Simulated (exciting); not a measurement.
# A series of single points on Nb

System: Nb (1 atom in the cell).
Method: Kohn-Sham DFT of a periodic cell, PBE, all-electron LAPW+lo, shipped species files, no spin polarisation (exciting sodium).

The 7 runs differ only in the geometry, by an even scaling of the cell at fixed fractional positions. The structure derives from an entry of the Crystallography Open Database.

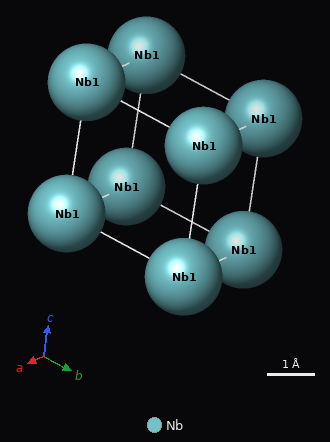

Figure 1. The structure of run 4 (spheres-only view of the cell of the calculation, seen slightly off an axis; atoms are numbered from 1 in the order of the input).

## Input of run 4
```
<input>
  <title>Nb</title>
  <structure speciespath="./" tshift="false">
    <crystal scale="1">
      <basevect>-3.144409785071 3.144409785071 3.144409785071</basevect>
      <basevect>3.144409785071 -3.144409785071 3.144409785071</basevect>
      <basevect>3.144409785071 3.144409785071 -3.144409785071</basevect>
    </crystal>
    <species speciesfile="Nb.xml" rmt="2.29">
      <atom coord="0.000000000000 0.000000000000 0.000000000000"/>
    </species>
  </structure>
  <groundstate do="fromscratch" ngridk="11 11 11" rgkmax="8" gmaxvr="14" lmaxapw="10" lmaxmat="10" lmaxvr="8" xctype="GGA_PBE" stype="Fermi Dirac" swidth="0.00183747" nempty="12" ValenceRelativity="iora*" epsengy="1e-06" epspot="1e-06" maxscl="80" tforce="true" outputlevel="normal"/>
</input>
```

Command:
```bash
OMP_NUM_THREADS=1 exciting_smp
```

Run 2 has the same physical settings and fractional positions; its lattice vectors (Å) are:
```
  -1.641461    1.641461    1.641461
   1.641461   -1.641461    1.641461
   1.641461    1.641461   -1.641461
```

## Results, with one run withheld

```csv
run,volume per atom (Å³),"free energy per atom, from the lowest run given (meV)"
1,17.322,23.74
2,17.691,?
3,18.060,0.00
4,18.428,0.21
5,18.797,8.05
6,19.165,23.73
7,19.534,46.54
```

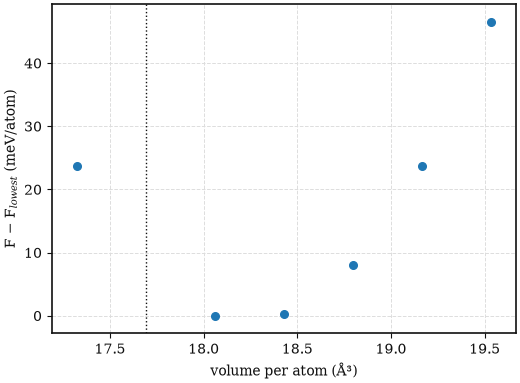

Figure 2. Free energy per atom of the runs given; the dotted line marks run 2.

What should run 2 give?

A cubic polynomial in V^(−2/3) (the Birch–Murnaghan form), fitted to the 6 runs given, misses them by at most 0.09 meV per atom. With x = V^(−2/3) − 0.14282 Å⁻², it reads F = 1.558 − 3267.8 x + 1.1076e+06 x² − 1.4039e+07 x³ (meV per atom). At run 2 it gives 7.81 meV per atom, and the run itself gives 7.84. The fit has its minimum at 18.236 Å³ per atom, where V d²F/dV² gives 170 GPa: the bulk modulus at this level, since symmetry fixes the shape and the positions.

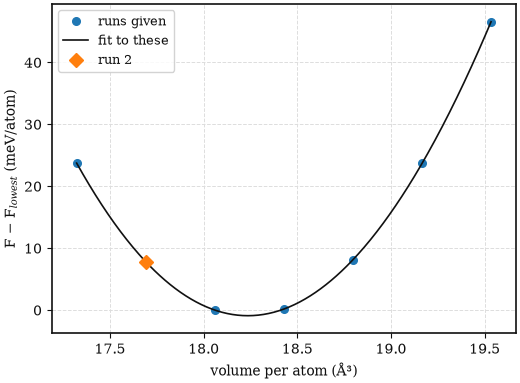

Figure 3. The fit and the withheld run.

## Some lines of the output (run 2)
```
[...]
 Total energy                               :     -3820.47163663
 Fermi energy                               :         0.44377513
 DOS at Fermi energy (states/Ha/cell)       :        51.70972624
 Absolute change in total energy   (target) :  0.290302E-04  ( 0.100000E-05)
 Total energy                               :     -3820.47165580
 DOS at Fermi energy (states/Ha/cell)       :        51.70977480
 Absolute change in total energy   (target) :  0.191682E-04  ( 0.100000E-05)
 Total energy                               :     -3820.47165652
 DOS at Fermi energy (states/Ha/cell)       :        51.70977795
 Absolute change in total energy   (target) :  0.714475E-06  ( 0.100000E-05)
 Total energy                               :     -3820.47165648
 DOS at Fermi energy (states/Ha/cell)       :        51.70977516
 Absolute change in total energy   (target) :  0.337141E-07  ( 0.100000E-05)
 DOS at Fermi energy (states/Ha/cell)       :        51.70977287
```

Wall-clock times: PBE single point, 17 s; PBE equation of state (6 runs), 16 to 39 s each. They ran on one thread of Intel Xeon Platinum 8375C (Ice Lake). The times give a sense of scale, and aren't a controlled comparison. The hosts were shared with other jobs.
